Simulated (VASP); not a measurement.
# Lattice of YSi across functionals and dispersion corrections

How close do the usual functionals, with and without dispersion, come to the cell of YSi? The levels: LDA, PBEsol, r2SCAN, r2SCAN + rVV10, PBEsol + D3(BJ) and HSE06. The start is a computed cell from the Materials Project.

Program: VASP 6.6.1. Level of theory: LDA; plane waves and PAW (Y_sv, Si), in the first sound run; inputs show where later runs differ. Results are calculated unless marked as measured.

**Measured values to reproduce.**

For YSi, orthorhombic Cmcm (crushed Czochralski single crystal, 300 K), “Fermi surface studies of a non-trivial topological compound YSi” (2021, arxiv:2102.04113) gives, by powder XRD, Rietveld: lattice constant a 4.26 Å; lattice constant b 10.53 Å; lattice constant c 3.83 Å.

### 1. The starting structure

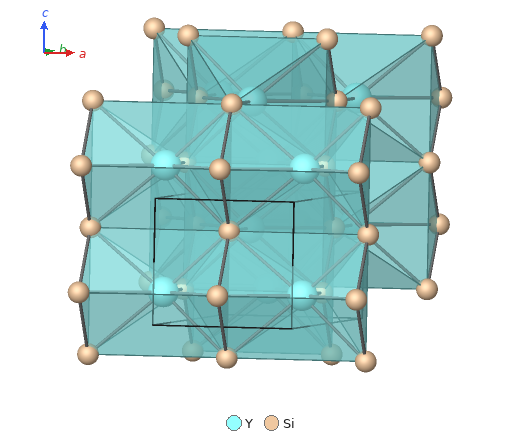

Start, viewed slightly off an axis; yttrium teal, silicon light orange. 1×1×2 cells are drawn. This picture shows the conventional cell, with its axes. Some periodic images of atoms are drawn too.

As a file:

```cif
data_structure
_symmetry_space_group_name_H-M 'P 1'
_symmetry_Int_Tables_number 1
_cell_length_a 5.7019
_cell_length_b 5.7019
_cell_length_c 3.8337
_cell_angle_alpha 90.000
_cell_angle_beta 90.000
_cell_angle_gamma 135.841
_cell_volume 86.83
loop_
_atom_site_label
_atom_site_type_symbol
_atom_site_fract_x
_atom_site_fract_y
_atom_site_fract_z
_atom_site_occupancy
Y1 Y 0.14063 0.85937 0.25000 1
Y2 Y 0.85937 0.14063 0.75000 1
Si3 Si 0.42448 0.57552 0.25000 1
Si4 Si 0.57552 0.42448 0.75000 1
```

### 2. Relaxation with LDA

Properties are meant for the cell that this level of theory prefers, so cell and atoms are relaxed first (ISIF = 3) until forces and stress are small; EDIFFG sets the threshold. LDA, the lowest rung, knows the local density alone.

Input file INCAR:

```
SYSTEM = YSi
PREC = Accurate
ENCUT = 520
EDIFF = 1E-06
NELM = 100
ISMEAR = -1
SIGMA = 0.05
LREAL = .FALSE.
ALGO = Normal
GGA = CA
NBANDS = 21
LASPH = .TRUE.
LORBIT = 11
LWAVE = .FALSE.
LCHARG = .FALSE.
KPAR = 4
IBRION = 2
NSW = 60
ISIF = 3
EDIFFG = -0.01
```

Input file POSCAR:

```
YSi
1.0
    2.1432990152     -5.2837738283      0.0000000000
    2.1432990152      5.2837738283      0.0000000000
    0.0000000000      0.0000000000      3.8336549400
Y Si
2 2
Direct
    0.1406278200      0.8593721800      0.2500000000
    0.8593721800      0.1406278200      0.7500000000
    0.4244761200      0.5755238800      0.2500000000
    0.5755238800      0.4244761200      0.7500000000
```

Input file KPOINTS:

```
Automatic mesh
0
Gamma
5 5 5
0 0 0
```

The projector-augmented-wave data sets are Y_sv and Si (PBE family, release 64).

Started as:

```sh
$ mpirun -np 4 vasp_std
```

What it wrote:

```text
[banner, memory and clock lines left out]
running    4 mpi-ranks, on    1 nodes
 distrk:  each k-point on    1 cores,    4 groups
 distr:  one band on    1 cores,    1 groups

 POSCAR found type information on POSCAR Y Si
 POSCAR found :  2 types and       4 ions
|                                                                             |
|               ----> ADVICE to this user running VASP <----                  |
|                                                                             |
|     You enforced a specific xc type in the INCAR file but a different       |
|     [... a line on the potential file left out ...]
|     I HOPE YOU KNOW WHAT YOU ARE DOING!                                     |
|                                                                             |

 LDA part: xc-table for (Slater(with rela. corr.)+CA(PZ))
 , standard interpolation
 POSCAR, INCAR and KPOINTS ok, starting setup
 FFT: planning ... GRIDC
 FFT: planning ... GRID_SOFT
 FFT: planning ... GRID
 WAVECAR not read
 entering main loop
       N       E                     dE             d eps       ncg     rms          rms(c)
DAV:   1     0.118197607788E+03    0.11820E+03   -0.14568E+04  1134   0.134E+03
DAV:   2    -0.210403359694E+02   -0.13924E+03   -0.13442E+03  1368   0.289E+02
DAV:   3    -0.306029647062E+02   -0.95626E+01   -0.93846E+01  1978   0.487E+01
DAV:   4    -0.309889841808E+02   -0.38602E+00   -0.38490E+00  1480   0.979E+00
DAV:   5    -0.310020528068E+02   -0.13069E-01   -0.13065E-01  1713   0.159E+00    0.398E+01
DAV:   6    -0.296132413298E+02    0.13888E+01   -0.35498E+00  1312   0.802E+00    0.281E+01
DAV:   7    -0.295460249602E+02    0.67216E-01   -0.20671E+00  1742   0.641E+00    0.584E+00
DAV:   8    -0.294954795609E+02    0.50545E-01   -0.44074E-01  1333   0.306E+00    0.127E+00
DAV:   9    -0.294941337070E+02    0.13459E-02   -0.23655E-02  1614   0.893E-01    0.346E-01
DAV:  10    -0.294940722398E+02    0.61467E-04   -0.18156E-03  1682   0.286E-01    0.636E-02
DAV:  11    -0.294940557339E+02    0.16506E-04   -0.85987E-05  1440   0.553E-02    0.332E-02
DAV:  12    -0.294940543988E+02    0.13351E-05   -0.11912E-05  1540   0.197E-02    0.297E-02
DAV:  13    -0.294940538124E+02    0.58642E-06   -0.33423E-06  1156   0.970E-03
   1 F= -.29494054E+02 E0= -.29480441E+02  d E =-.294941E+02
 curvature:   0.00 expect dE= 0.000E+00 dE for cont linesearch  0.000E+00
 trial: gam= 0.00000 g(F)=  0.136E-02 g(S)=  0.221E+00 ort = 0.000E+00 (trialstep = 0.100E+01)
 search vector abs. value=  0.222E+00
 bond charge predicted
       N       E                     dE             d eps       ncg     rms          rms(c)
DAV:   1    -0.306923605471E+02   -0.11983E+01   -0.27574E+01  1540   0.331E+01    0.107E+01
DAV:   2    -0.297637689645E+02    0.92859E+00   -0.28088E+00  1285   0.109E+01    0.435E+00
DAV:   3    -0.294492494386E+02    0.31452E+00   -0.20544E+00  1807   0.722E+00    0.344E+00
DAV:   4    -0.294770544647E+02   -0.27805E-01   -0.17014E-01  1517   0.180E+00    0.333E+00
DAV:   5    -0.295126533426E+02   -0.35599E-01   -0.73561E-02  1837   0.911E-01    0.837E-01
DAV:   6    -0.295118666586E+02    0.78668E-03   -0.79988E-03  1500   0.618E-01    0.373E-01
DAV:   7    -0.295146049168E+02   -0.27383E-02   -0.95261E-04  1450   0.230E-01    0.152E-01
DAV:   8    -0.295153175054E+02   -0.71259E-03   -0.17885E-03  1835   0.147E-01    0.497E-02
DAV:   9    -0.295153164673E+02    0.10381E-05   -0.78103E-05  1442   0.528E-02    0.365E-02
DAV:  10    -0.295153165841E+02   -0.11681E-06   -0.68687E-06  1670   0.137E-02
   2 F= -.29515317E+02 E0= -.29501800E+02  d E =-.212628E-01
[...]
3 F= -.29558186E+02 E0= -.29544655E+02  d E =-.641324E-01
[...]
4 F= -.29558172E+02 E0= -.29544641E+02  d E =-.641177E-01
[...]
5 F= -.29559618E+02 E0= -.29546361E+02  d E =-.144599E-02
[...]
6 F= -.29559716E+02 E0= -.29546556E+02  d E =-.154425E-02
[...]
7 F= -.29559798E+02 E0= -.29546642E+02  d E =-.823254E-04
 trial-energy change:   -0.000082  1 .order   -0.000082   -0.000218    0.000054
 step:   0.7840(harm=  0.7840)  dis= 0.00080  next Energy=   -29.559803 (dE=-0.874E-04)
 bond charge predicted
       N       E                     dE             d eps       ncg     rms          rms(c)
DAV:   1    -0.295598241937E+02   -0.26259E-04   -0.69411E-04  1386   0.172E-01    0.453E-02
DAV:   2    -0.295598094587E+02    0.14735E-04   -0.55779E-05  1320   0.457E-02    0.182E-02
DAV:   3    -0.295598031647E+02    0.62940E-05   -0.25947E-05  1863   0.267E-02    0.100E-02
DAV:   4    -0.295598034437E+02   -0.27894E-06   -0.24437E-06  1210   0.750E-03
   8 F= -.29559803E+02 E0= -.29546646E+02  d E =-.876478E-04
 curvature:  -0.40 expect dE=-0.910E-05 dE for cont linesearch -0.158E-08
 trial: gam= 0.10921 g(F)=  0.117E-04 g(S)=  0.112E-04 ort =-0.947E-06 (trialstep = 0.938E+00)
 search vector abs. value=  0.254E-04
 reached required accuracy - stopping structural energy minimisation
```

It took 45 s on 4 MPI ranks of Intel Xeon 6975P-C (Granite Rapids), shared host; peak memory 0.9 GiB.

The logs omit lines about the potential files and the build; timing stands in the text.

Parts of OUTCAR (step 2):

```text
ion  position               nearest neighbor table
   1  0.141  0.859  0.250-   4 2.96   4 2.96   4 2.96   4 2.96   3 3.00   3 3.13   3 3.13   2 3.54
                             2 3.54   2 3.69   2 3.69   2 3.69   2 3.69
   2  0.859  0.141  0.750-   3 2.96   3 2.96   3 2.96   3 2.96   4 3.00   4 3.13   4 3.13   1 3.54
                             1 3.54   1 3.69   1 3.69   1 3.69   1 3.69
   3  0.424  0.576  0.250-   4 2.49   4 2.49   2 2.96   2 2.96   2 2.96   2 2.96   1 3.00   1 3.13
                             1 3.13
   4  0.576  0.424  0.750-   3 2.49   3 2.49   1 2.96   1 2.96   1 2.96   1 2.96   2 3.00   2 3.13
                             2 3.13

  LATTYP: Found a base centered orthorhombic cell.
 ALAT       =     4.2865980304
 B/A-ratio  =     2.4652527673
 C/A-ratio  =     0.8943350678

 Subroutine GETGRP returns: Found  8 space group operations
 (whereof  4 operations were pure point group operations)

The static configuration has the point symmetry C_2h.
 The point group associated with its full space group is D_2h.

 Found     27 irreducible k-points:

   k-points           NKPTS =     27   k-points in BZ     NKDIM =     27   number of bands    NBANDS=     21

   dimension x,y,z NGX =    42 NGY =   42 NGZ =   30
   dimension x,y,z NGXF=    84 NGYF=   84 NGZF=   60

   ENCUT  =  520.0 eV  38.22 Ry    6.18 a.u.  10.60 10.60  7.13*2*pi/ulx,y,z

   NELECT =      30.0000    total number of electrons

 k-points in reciprocal lattice and weights: Automatic mesh
   0.00000000  0.00000000  0.00000000       0.008
   0.20000000  0.00000000  0.00000000       0.032
   0.40000000  0.00000000  0.00000000       0.032
   0.20000000  0.20000000  0.00000000       0.016
   0.40000000  0.20000000  0.00000000       0.032
  -0.40000000  0.20000000  0.00000000       0.032
  -0.20000000  0.20000000  0.00000000       0.016
   0.40000000  0.40000000  0.00000000       0.016
  -0.40000000  0.40000000  0.00000000       0.016
[...]
0.40000000  0.40000000  0.40000000       0.032
  -0.40000000  0.40000000  0.40000000       0.032

 average (electrostatic) potential at core
       1 -33.9649       2 -33.9649       3 -82.7667       4 -82.7667

 E-fermi :   5.5063

 k-point     1 :       0.0000    0.0000    0.0000
  band No.  band energies     occupation
    ...
     10      -0.3937      2.00000
     11       2.8838      2.00000
     12       3.3573      2.00000
     13       3.9723      2.00000
     14       4.2578      2.00000
     15       5.9020      0.00073
     16       6.4611      0.00000
     17       7.3372      0.00000
     18       8.2366      0.00000
     19       8.2484      0.00000
    ...

 k-point     2 :       0.2000    0.0000    0.0000
  band No.  band energies     occupation
    ...
     10      -0.1633      2.00000
     11       1.8314      2.00000
     12       3.7177      2.00000
     13       4.0134      2.00000
     14       4.1974      2.00000
     15       5.8838      0.00105
     16       6.5828      0.00000
     17       6.7077      0.00000
     18       7.1336      0.00000
     19       8.0273      0.00000
    ...

 k-point     3 :       0.4000    0.0000    0.0000
  band No.  band energies     occupation
    ...
     10       0.1924      2.00000
     11       1.4916      2.00000
     12       3.0063      2.00000
     13       3.2802      2.00000
     14       3.9771      2.00000
     15       6.0430      0.00004
     16       6.5059      0.00000
     17       6.8506      0.00000
     18       7.6143      0.00000
     19       8.0716      0.00000
    ...

  Total       -0.0143350     -0.0135397     -0.0233089      0.0000000      0.0000000      0.0000000
  in kB       -0.2777899     -0.2623774     -0.4516882      0.0000000      0.0000000      0.0000000
  external PRESSURE =      -0.3306185 kB  Pullay stress =       0.0000000 kB

  energy-cutoff  :      520.00
  volume of cell :       82.68
      direct lattice vectors                 reciprocal lattice vectors
     2.096318489 -5.185117582  0.000000000     0.238513376 -0.096429829 -0.000000000
     2.096318489  5.185117582 -0.000000000     0.238513376  0.096429829  0.000000000
     0.000000000 -0.000000000  3.803185498     0.000000000  0.000000000  0.262937477

 POSITION                                       TOTAL-FORCE (eV/Angst)
 -----------------------------------------------------------------------------------
      2.09632      3.73031      0.95080         0.000000      0.008587     -0.000000
      2.09632     -3.73031      2.85239         0.000000     -0.008587      0.000000
      2.09632      0.79029      0.95080         0.000000      0.006867     -0.000000
      2.09632     -0.79029      2.85239         0.000000     -0.006867      0.000000
 -----------------------------------------------------------------------------------
    total drift:                                0.000000     -0.000000      0.000000

  FREE ENERGIE OF THE ION-ELECTRON SYSTEM (eV)
  ---------------------------------------------------
  free  energy   TOTEN  =       -29.5598034437 eV

  energy  without entropy=      -29.5334885647  energy(sigma->0) =      -29.54664600

 reached required accuracy - stopping structural energy minimisation

 total charge
# of ion       s       p       d       f       tot
--------------------------------------------------
    1        2.193   6.402   1.139   0.031   9.764
    2        2.193   6.402   1.139   0.031   9.764
    3        0.763   0.923   0.000   0.000   1.686
    4        0.763   0.923   0.000   0.000   1.686
--------------------------------------------------
tot          5.912  14.650   2.277   0.062  22.901

[... 3 further parts left out ...]
```

The k-mesh is coarse for a metal. The PAW data sets were made with PBE, though LDA sets exist; this is a small mismatch. The run keeps the 8 symmetry operations of its start, so it cannot find a distortion of lower symmetry.

The steps of the relaxation:

```tsv
step	energy less that of the first step (eV)	largest force (eV/Å)	pressure (GPa)	volume (Å³)
1	0.0000	0.1027	-4.51	86.83
2	-0.0213	0.0935	4.45	79.38
3	-0.0641	0.0773	0.06	82.61
4	-0.0641	0.0777	0.17	82.53
5	-0.0656	0.0333	0.10	82.56
6	-0.0657	0.0184	0.09	82.57
7	-0.0657	0.0080	-0.07	82.71
8	-0.0657	0.0086	-0.03	82.68
```

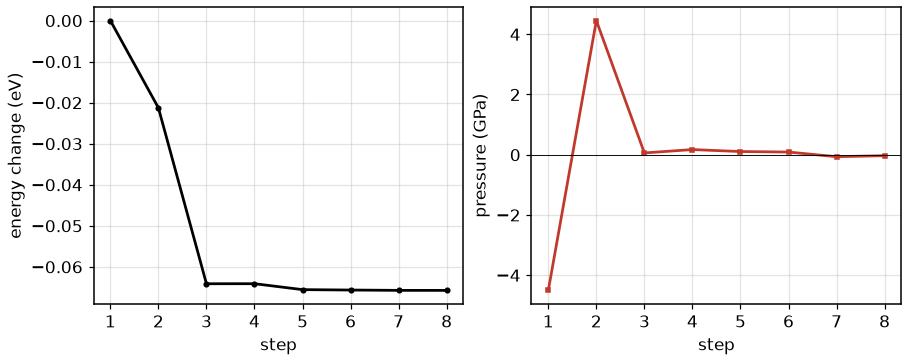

Energy and pressure along the relaxation.

```tsv
conventional cell, symmetrised	before	after	change
a (Å)	4.287	4.193	-2.2 %
b (Å)	10.568	10.370	-1.9 %
c (Å)	3.834	3.803	-0.8 %
volume (Å³/atom)	21.71	20.67	-4.8 %
```

Final coordinates:

```cif
data_structure
_symmetry_space_group_name_H-M 'P 1'
_symmetry_Int_Tables_number 1
_cell_length_a 5.5929
_cell_length_b 5.5929
_cell_length_c 3.8032
_cell_angle_alpha 90.000
_cell_angle_beta 90.000
_cell_angle_gamma 135.973
_cell_volume 82.68
loop_
_atom_site_label
_atom_site_type_symbol
_atom_site_fract_x
_atom_site_fract_y
_atom_site_fract_z
_atom_site_occupancy
Y1 Y 0.14029 0.85971 0.25000 1
Y2 Y 0.85971 0.14029 0.75000 1
Si3 Si 0.42379 0.57621 0.25000 1
Si4 Si 0.57621 0.42379 0.75000 1
```

Numbers from this step:

| Quantity | Value |
| --- | --- |
| electrons | 30 |
| bands | 21 |
| irreducible k-points | 27 |
| symmetry operations | 8 |
| free energy (TOTEN) | -29.56 eV |
| energy at zero smearing | -29.55 eV |
| Fermi energy | 5.506 eV |
| pressure | -0.03306 GPa |
| metallic | yes |
| SCF cycles over all ionic steps | 61 |

It ends with a largest force of 0.009 eV/Å and a pressure of -0.03 GPa. The conventional cell has a = 4.193, b = 10.370 and c = 3.803 Å.

(Part 1 of 3 ends here.)

[Lines on the potential files, build, host, timing and source positions are cut from VASP's logs without a mark.]

[Logs are printed without paths, hosts, clocks, repeated set-up lines and the standing remarks that a program may print on its own settings, such as how far it seeks lower states.]

[Hosts, paths, dates, database ids (printed as entryN), source tags and the programs' standing remarks are cut or masked in the printed files.]

[A measured line is paired with the nearest computed mode of its activity, which favours agreement.]

[In band tables of VASP the shares of atoms and orbitals are scaled to a sum of 1 inside the atoms' spheres.]
